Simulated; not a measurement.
# Bands by layer and vacuum level of monolayer T-TiS2, part 2 of 3

How far below the vacuum do the levels of monolayer T-TiS2 lie, and where along the normal do they sit?

DFT, PBEsol, plane-wave PAW, default files, scalar-relativistic.

So far, gap on the k-mesh (eV): step 3 (relaxation) 0.0578.

## (4) Layer-resolved bands, DOS and potential

The main run: bands along the zone's path, the projected DOS and the planar potential.

File input.yaml:

```yaml
crystal:
  lattice:
    - [3.4120000002, 0.0, 0.0]
    - [-1.7060000001, 2.9548786779, 0.0]
    - [0.0, 0.0, 17.8475]
  atoms:
    - { symbol: S, position: [0.3333333333, 0.6666666667, 0.5779361553] }
    - { symbol: Ti, position: [0.0, 0.0, 0.5] }
    - { symbol: S, position: [0.6666666667, 0.3333333333, 0.4220638447] }
kpoints:
  mp_grid: { grid: [12, 12, 1] }
scf:
  occupations: { method: fermi_dirac, width: 0.02 }
  n_extra_bands: 8
hamiltonian:
  xc: pbesol
  pseudopotentials: { kind: paw }
output:
  forces: true
  write_potential: true
  volumetric_format: []
  efg: { contact_densities: true }
  dos:
    projected: true
    de: 0.05
    e_range: [-30, 12]
    method: { smearing: { sigma: 0.12, scheme: gaussian } }
  eigenstates:
    kpoints:
      - [0.33333333, 0.33333333, 0.0]
      - [0.31666667, 0.31666667, 0.0]
      - [0.3, 0.3, 0.0]
      - [0.28333333, 0.28333333, 0.0]
      - [0.26666667, 0.26666667, 0.0]
      - [0.25, 0.25, 0.0]
      # [... 40 more points ...]
      - [0.36666667, 0.26666667, 0.0]
      - [0.35, 0.3, 0.0]
    e_range: [-8.0, 6.0]
    unfold:
      supercell_matrix: [[1, 0, 0], [0, 1, 0], [0, 0, 1]]
      layers:
        axis: 3
        edges: [0.197943, 0.441548, 0.466382, 0.533618, 0.558452, 0.802057]
```

The run is started by

```console
> dft run input.yaml --threads 4 --pin off --max-ram 10240MiB --backend cpu --events-out ev --progress --plain --runs-dir out
```

Numbers of over 12 decimals in the logs are rounded to 6 here.

Output:

```text
[...]
Crystal: 3 atoms, lattice volume = 179.939 Å³
Basis set: ecut = 420 eV, 3551 PW (Γ), exchange–correlation on 48×48×240 points (8 copies of the dense FFT grid, shifted against one another)
Bands: 20, of which v1, the nominal top of the filled ones, is band 12 counted from 1 (11 counted from 0)
Symmetry: 12 space group operations
[...]
k-points: 19 of 144
[...]
SCF iter   1: F=—  HF=-4247.667341 eV  |F-HF|=—  |Δ(HF+E_count)|=         —  Δρ=2.61e-3  dr2=1.20e-2  ethr=1.77e-3  ⟨swp⟩=8.9  Hψ=2558  notcnv=0  defer=2
[...]
SCF iter   7: F=-4247.665606 eV  HF=-4247.665606 eV  |F-HF|=2.79e-8  |Δ(HF+E_count)|=   2.58e-7  Δρ=2.09e-6  dr2=8.83e-9  ethr=4.17e-10  ⟨swp⟩=18.2  Hψ=3172  notcnv=0
SCF 1 converged in 7 iterations: F = -4247.665606 eV  dr2 = 8.83e-9
[...]
SCF converged after 7 iterations
Free energy (F): -4247.665606 eV
[...]
Internal energy: -4247.664912 eV  (E = F + TS)
E sigma→0 (E₀):  -4247.665259 eV
Entropy (-TS):   -0.000694 eV (-0.231 meV/atom)
Fermi energy:    -1.448699 eV
[...]
--- Forces (eV/Å), atoms counted from 1 ---
  atom   1  S      0.00000000    -0.00000000     0.06168373
  atom   2  Ti     0.00000000     0.00000000     0.00000000
  atom   3  S     -0.00000000     0.00000000    -0.06168373
  max |Σ_I F_I| component: 8.21e-31 eV/Å
[...]
atom   1  S  V_zz =    -2.230783   η = 0.0000   by run symmetry: allowed
            electrostatic potential = -1624.046404 V   contact ρ = 19702.336232 e/Å³
  atom   2  Ti V_zz =    -1.926121   η = 0.0000   by run symmetry: allowed
            electrostatic potential = -2515.166375 V   contact ρ = 56640.289646 e/Å³
  atom   3  S  V_zz =    -2.230783   η = 0.0000   by run symmetry: allowed
            electrostatic potential = -1624.046404 V   contact ρ = 19702.336232 e/Å³
--- Band table (eV; the first three rows and the last of 19) ---
  k-point 0: bands = [... 8 lower, -4.3819, -2.8396, -1.4759, -1.4759, -1.0863, -1.0863, -0.3454, 2.2729, ... 4 higher]
  k-point 1: bands = [... 8 lower, -4.3496, -2.6346, -2.1973, -1.8990, -0.8933, -0.6774, -0.1900, 1.9523, ... 4 higher]
  k-point 2: bands = [... 8 lower, -4.2715, -3.3263, -2.3958, -2.3746, -0.9443, -0.2432, 0.0769, 1.5019, ... 4 higher]
  k-point 18: bands = [... 8 lower, -5.5906, -4.1284, -3.8701, -3.8701, -0.4439, 0.1441, 0.1441, 1.8061, ... 4 higher]
```

Elapsed: 9.9 s, on 4 threads of Intel Xeon at 2.70GHz, shared host; peak memory 0.55 GiB; 20 s of CPU time.

This step gave:

```
free energy                                                         : -4247.6656 eV
energy at zero smearing                                             : -4247.6653 eV
smearing term TS                                                    : 6.94e-4 eV
Fermi energy                                                        : -1.449 eV
gap on the k-mesh                                                   : 0.06963 eV
zero of energy                                                      : valence-band maximum
share of occupied states in no projected shell                      : 0.0097 of the occupied states in the window
ionisation potential, upper face                                    : 5.792 eV
upper vacuum level less the lowest empty level (Kohn–Sham affinity) : 5.723 eV
ionisation potential, lower face                                    : 5.792 eV
```

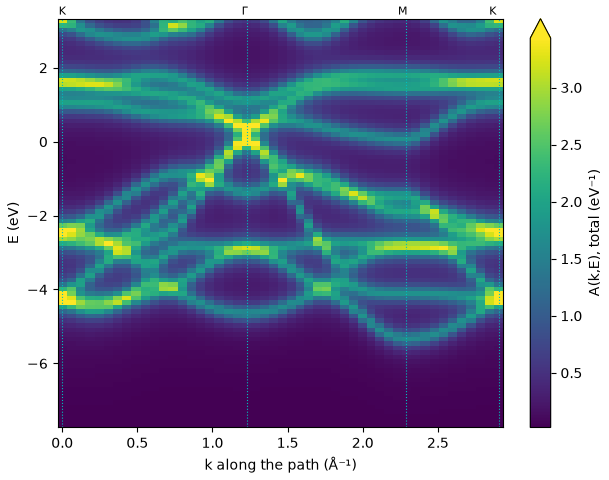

A(k,E), total over k along the path and E. Zero: valence-band maximum.

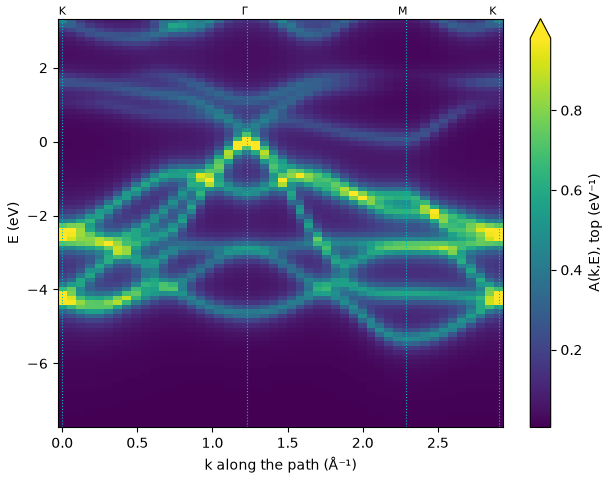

A(k,E), top over k along the path and E. Zero: valence-band maximum.

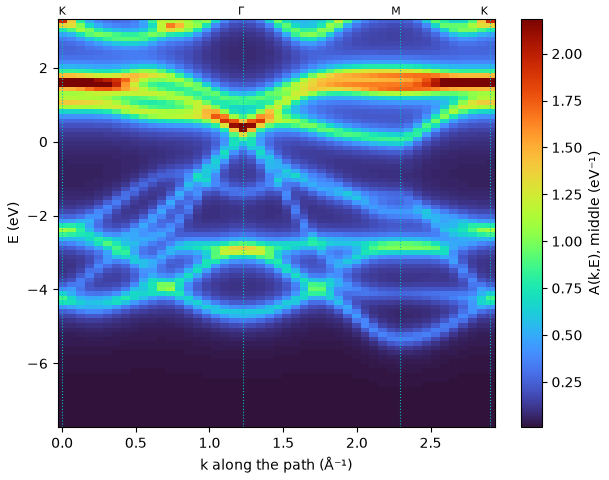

A(k,E), middle over k along the path and E. Zero: valence-band maximum.

Peaks of A(k,E) at the labelled points: for each region the eleven nearest the zero at most, each over 6 % of that point's highest, and the highest may be left out; weight and spread sum the levels within three half widths or 0.3 eV, so near peaks share levels. Peaks of the spectral function, the first 40 of 54 rows:

```tsv
point	weight on	E (eV)	A (1/eV)	weight near the peak	rms spread of levels (eV)
K	total	-4.23	4.313	3	0.074
K	total	-2.41	3.884	3	0.122
K	total	1.05	1.976	3	0.277
K	total	1.61	3.404	3	0.277
K	total	3.29	3.248	2	0
K	top	-4.23	1.231	0.866	0.077
K	top	-2.43	1.108	0.915	0.128
K	top	1.07	0.102	0.199	0.238
K	top	1.63	0.268	0.199	0.238
K	top	3.29	0.433	0.268	0
K	middle	-4.25	0.87	0.576	0.063
K	middle	-2.39	1.09	0.705	0.069
K	middle	1.05	1.404	2.187	0.276
K	middle	1.61	2.489	2.187	0.276
K	middle	3.29	1.944	1.194	0
Γ	total	-4.65	1.653	1	0
Γ	total	-2.91	3.262	2	0
Γ	total	-1.35	1.772	1	0
Γ	total	0.03	3.983	4	0.195
Γ	total	0.37	4.026	4	0.195
Γ	total	1.13	1.951	1	0
Γ	top	-4.65	0.413	0.252	0
Γ	top	-2.91	0.565	0.342	0
Γ	top	-1.35	0.515	0.299	0
Γ	top	0.01	1.241	0.836	0.121
Γ	top	1.13	0.308	0.157	0
Γ	middle	-4.65	0.625	0.377	0
Γ	middle	-2.91	1.425	0.881	0
Γ	middle	-1.35	0.319	0.159	0
Γ	middle	0.39	2.407	1.559	0.099
Γ	middle	1.13	0.9	0.454	0
M	total	-5.31	1.666	1	0
M	total	-4.11	1.74	1	0
M	total	-2.83	3.295	2	0.027
M	total	-1.91	2.05	2	0.224
M	total	-1.47	1.987	2	0.224
M	total	0.07	1.717	1	0
M	total	1.47	2.041	2	0.186
M	total	1.81	2.033	2	0.186
M	top	-5.31	0.469	0.281	0
```

The DOS has structure finer than the step of the table below, so its rows give means over 1 eV, whole bins alone (the curve runs from -15.4 to 5.80 eV). Peaks (eV: height): total -12.0: 7.05, -4.1: 5.69, -2.8: 8.57, 1.5: 7.07; S 3p -4.1: 4.43, -2.8: 5.39, -1.8: 3.43, -1.4: 2.54; Ti 3d -2.8: 2.94, 0.7: 2.51, 1.5: 5.81, 3.0: 2.38; S 3s -12.0: 6.21; Ti 4s -13.4: 0.262, -13.1: 0.270, -12.7: 0.265, -12.4: 0.202.

* holds the states left over by the projection beside any projected weight of its own. DOS against E, zero at the valence-band maximum; means over each step; values in states/eV/cell:

```tsv
E (eV)	total	S 3p	Ti 3d	S 3s	Ti 4s	Ti 4p*
-14	0.0739	0.00108	7.5e-5	0.0418	0.0307	8.1e-5
-13	0.774	0.0204	0.00650	0.518	0.224	0.00448
-12	3.15	0.0411	0.237	2.76	0.0853	0.0215
-11	4.1e-5	0	0	3.7e-5	0	0
-10	0	0	0	0	0	0
-9	0	0	0	0	0	0
-8	0	0	0	0	0	0
-7	0	0	0	0	0	0
-6	0.00164	0.00107	3.1e-4	1.6e-5	2.3e-4	1.6e-5
-5	1.03	0.690	0.195	0.0248	0.103	0.0137
-4	2.97	2.19	0.533	0.0912	0.0951	0.0592
-3	3.81	2.50	1.17	0.0523	0.0289	0.0553
-2	2.44	1.95	0.365	0.0597	0.0189	0.0453
-1	1.66	1.43	0.194	0.0144	0.00307	0.0250
0	0.850	0.202	0.606	0.0130	0.00809	0.0214
1	2.79	0.539	2.18	0.00990	0.0110	0.0495
2	2.45	0.379	2.02	0.00224	0.0320	0.0222
3	2.26	0.791	1.26	0.0741	0.00152	0.126
4	1.74	0.624	0.957	0.0842	0.00751	0.0689
5	0.0890	0.00154	9.5e-4	0.00566	0.00999	0.0709
```

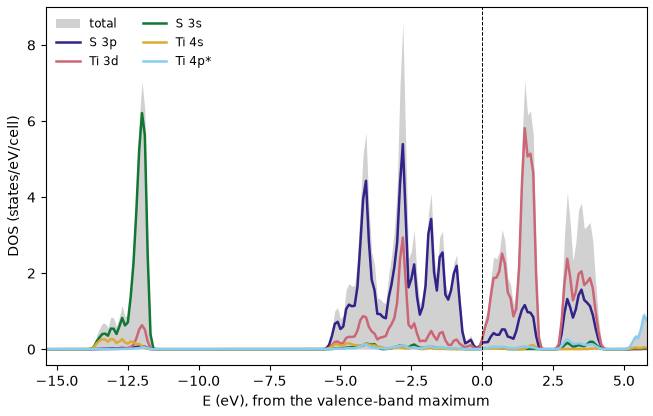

DOS, plotted against E.

This run's widths, added to any smearing of the DOS itself: Gaussian 0.45 eV, Lorentzian 0.2 eV plus 0.08 an eV of depth. The intensity by binding energy, zero at the valence-band maximum; values in % of the maximum within 13 eV:

```tsv
binding energy (eV)	21.2 eV	150 eV	1486.7 eV	5950 eV	9251.7 eV
0	7.45	7.52	4.32	1.57	1.24
2	58.0	58.2	39.5	13.8	10.6
4	61.6	62.5	42.9	17.1	13.9
6	4.69	5.11	4.29	2.42	2.20
8	1.01	1.85	3.16	2.76	2.71
10	0.463	3.53	9.43	9.26	9.24
12	-	33.6	98.9	98.9	98.9
14	-	5.34	16.4	16.6	16.6
```

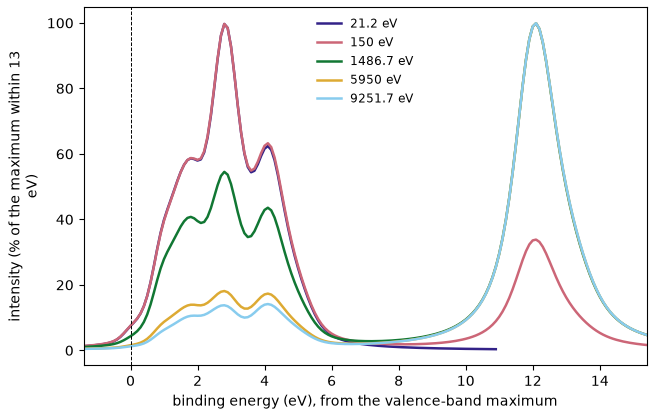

Intensity against binding energy.

Maxima picked by a test of local sharpness, so broad peaks and shoulders can be missing; peaks within 0.45 eV of a curve's cut are left out. Valence peaks, by row:

```tsv
photon energy (eV)	binding energy (eV)	height (% of the maximum within 13 eV)	main shell	its share (%)
21.2	4.073	62.42	S 3p	65.5
21.2	2.823	100	S 3p	52.35
21.2	1.823	58.67	S 3p	72.14
150	12.07	33.89	S 3s	82.44
150	4.073	63.3	S 3p	63.21
150	2.823	100	S 3p	51.22
150	1.823	58.79	S 3p	70.46
1487	12.07	100	S 3s	97.46
1487	4.073	43.57	S 3p	76.12
1487	2.823	54.58	S 3p	77.8
1487	1.773	40.79	S 3p	84.6
5950	12.07	100	S 3s	98.11
5950	4.073	17.34	S 3p	53.31
5950	2.773	18.14	S 3p	65.06
9252	12.07	100	S 3s	98.05
9252	4.073	14.15	S 3p	42.88
9252	2.773	13.8	S 3p	56.13
```

From the valence-band maximum. The planar mean, electrostatic potential by z:

```tsv
z (Å)	planar mean, electrostatic potential (eV)
0	5.79
1	5.79
2	5.79
3	5.79
4	5.79
5	5.78
6	5.44
7	-1.90
8	-6.64
9	-9.16
10	-6.83
11	0.538
12	5.58
13	5.78
14	5.79
15	5.79
16	5.79
17	5.79
```

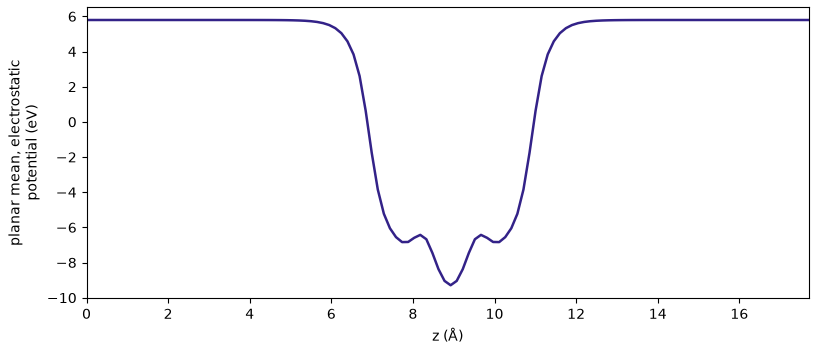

Planar mean, electrostatic potential against z.

The intensity has structure finer than the step of the table below, so its rows give means over 2 eV, whole bins alone (the curve runs from -15.4 to 1.40 eV). Peaks (eV: height): S K-beta -2.8: 100.0; S K-beta, E along x -2.8: 101; S K-beta, E along y -2.8: 101; S K-beta, E along z -2.9: 98.4; S L2,3 -12.1: 99.8.

Shapes are the site's partial DOS without matrix elements, which overweights lines from ligand s bands. Intensity against emission energy less the core level's binding energy, zero at the valence-band maximum; means over each step; values in % of the unpolarised maximum:

```tsv
emission energy less the core level's binding energy (eV)	S K-beta	S K-beta, E along x	S K-beta, E along y	S K-beta, E along z	S L2,3	Ti L-alpha
-14	0.803	0.737	0.737	0.935	17.4	1.57
-12	1.47	1.36	1.36	1.70	69.2	7.58
-10	1.40	1.41	1.41	1.37	9.66	1.67
-8	2.81	2.96	2.96	2.50	2.20	1.20
-6	14.5	16.5	16.5	10.6	1.37	6.38
-4	72.7	74.9	74.9	68.3	4.26	47.2
-2	86.6	82.2	82.2	95.4	3.64	52.1
0	21.8	18.9	18.9	27.6	0.507	7.83
```

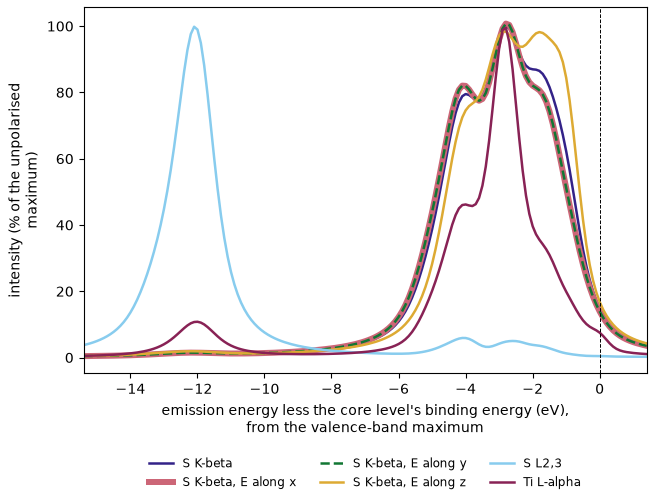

Intensity, plotted against emission energy less the core level's binding energy.

Sums over each group's atoms; left-over states aren't shared out by site. Site centres, by row:

```tsv
group	element	shell	occupied states	centre of occupied part (eV)	centre up to the window's top (eV)
layer 1	S	3s	1.783	-11.59	-10.82
layer 1	S	3p	4.446	-2.899	-1.727
layer 2	Ti	4s	0.5895	-9.154	-7.641
layer 2	Ti	3d	2.754	-3.787	0.3195
layer 3	S	3s	1.783	-11.59	-10.82
layer 3	S	3p	4.446	-2.899	-1.727
```

The spectra weight each projected shell by its atomic cross section (Dirac–Hartree–Slater) and angular factor, for unpolarised light with the analyser at 60° from the beam. Broadening, on top of any smearing of the DOS itself: a Gaussian of 0.45 eV and a Lorentzian of 0.2 eV plus 0.08 times the binding energy (full widths), Fermi edge at 77 K. Each atom is damped by exp[−depth/(λ cos θ)], θ = 60° from the normal, λ from the universal curve. Curves are cut 10 eV under the photon energy, above any shell that the free atom's threshold puts out of reach, or at the lower edge of the window: 10.9 eV at 21.2 eV, 15.4 eV at 150 eV, 15.4 eV at 1486.7 eV, 15.4 eV at 5950 eV and 15.4 eV at 9251.7 eV. A star in tables and legends marks shells that hold the states left over by the projection (1.0 % of the filled ones), a stand-in for orbitals that the files don't project on. Dipole terms alone, which is rough above 3 keV; no background, satellites or final-state effects.

How the area divides among the shells (%):

```tsv
shell	21.2 eV	150 eV	1486.7 eV	5950 eV	9251.7 eV
S 3s	0.0	18.8	57.8	81.4	85.4
S 3p	63.0	49.0	35.9	14.0	9.6
Ti 4s	0.1	0.5	2.2	4.0	4.6
Ti 3d	36.8	31.6	3.9	0.5	0.2
```

Cross sections used, in Mb an electron:

```tsv
shell	21.2 eV	150 eV	1486.7 eV	5950 eV	9251.7 eV
S 3s	-	0.067	9.8e-4	3.4e-5	1.0e-5
S 3p	1.1	0.071	2.5e-4	2.5e-6	5.0e-7
Ti 4s	0.081	0.013	2.3e-4	1.0e-5	3.3e-6
Ti 3d	2.5	0.16	9.2e-5	3.0e-7	4.2e-8
```

(Continued in part 3 of 3.)

[Logs are printed without paths, hosts, clocks, repeated set-up lines and the standing remarks that a program may print on its own settings, such as how far it seeks lower states.]

[Hosts, paths, dates, database ids (printed as entryN), source tags and the programs' standing remarks are cut or masked in the printed files.]

[Maps of the electrostatic potential energy from the program leave out the sawtooth potential of an applied field or a dipole correction, so their vacuum need not be flat; work functions include it.]
